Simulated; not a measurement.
## GaN (F-43m): stress along the axis against strain, fitted and tested on a withheld row

System: GaN (F-43m), 1 N and 1 Ga in the cell. From the study “GaN (F-43m) under uniaxial strain along [110]”.

Method: DFT LDA, scalar-relativistic, plane waves, PAW; PAW set soft_1. Settings shared by all rows: cutoff 420 eV. The PAW files were made for PBE; the program adapts parts of them to the functional of the run, but their partial waves stay those of PBE, an approximation that was not tested in this session. Only the zone centre was solved, so an instability at another wavevector cannot show here.

Stress is positive in compression; energies are extrapolated to zero smearing, and E0 is that at rest; the edges not held and the atoms are relaxed in each cell.

Computed values, one withheld:

```csv
strain (%),stress along the axis (GPa)
-4,12.90
-3,?
-2,6.19
-1,3.03
0,0.00
1,-2.90
2,-5.67
3,-8.31
4,-10.83
```

**Question.** Fit the rows given and predict the stress along the axis at strain = -3 %.

**Law.** Hooke's law makes the stress proportional to the strain at first, and higher-order elasticity bends the line, so a cubic is fitted; stress is positive in compression. In symbols, σ = c0 + c1 x + c2 x² + c3 x³, x in %, with stress along the axis in GPa.

**Fit.** Least squares on 8 rows gives c0 = 8.3618e-4, c1 = -2.9641, c2 = 0.064688 and c3 = -1.2493e-4.

```csv
strain (%),computed,fit,computed − fit
-4,12.90,12.900,0.000
-2,6.19,6.189,0.001
-1,3.03,3.030,0.000
0,0.00,0.001,-0.001
1,-2.90,-2.899,-0.001
2,-5.67,-5.670,0.000
3,-8.31,-8.313,0.003
4,-10.83,-10.829,-0.001
```

The slope at zero strain gives a Young’s modulus of −100 c1 = 296 GPa along [110].

**Prediction.** At strain = -3 % the law predicts 9.479 GPa. The computed value is 9.48 GPa, within one unit of its last digit of the prediction. The row lies between fitted rows, so this is an interpolation. The miss is of the size of the rounding of the printed values.

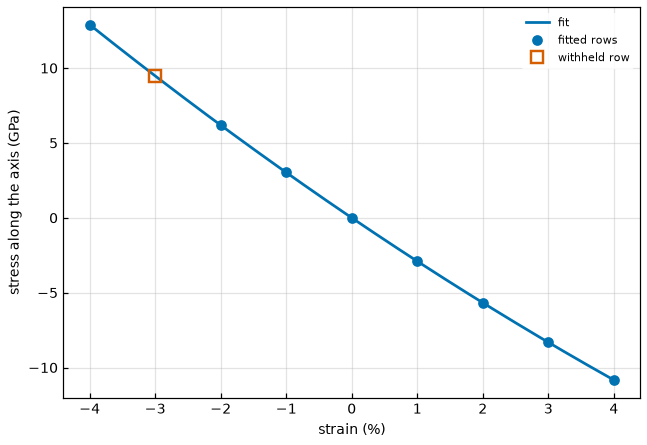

The rows, the fitted law and the withheld row.

Measured cost of this study's runs, whether or not they are used above (LDA, GaN, 2 atoms, cutoff 420 eV), all on 4 threads of Arm Neoverse V1, shared host:

| run | k-mesh | runs | wall time |
| --- | --- | --- | --- |
| cell relaxation | 10×10×10 | 1 | 4.2 s |
| cell relaxation | 12×12×12 | 9 | 1.7 to 21 s each |
| DFPT phonons | 12×12×12 | 9 | 17 to 22 s each |

[Logs are printed without paths, hosts, clocks, repeated set-up lines and the standing remarks that a program may print on its own settings, such as how far it seeks lower states.]

[Hosts, paths, dates, database ids (printed as entryN), source tags and the programs' standing remarks are cut or masked in the printed files.]
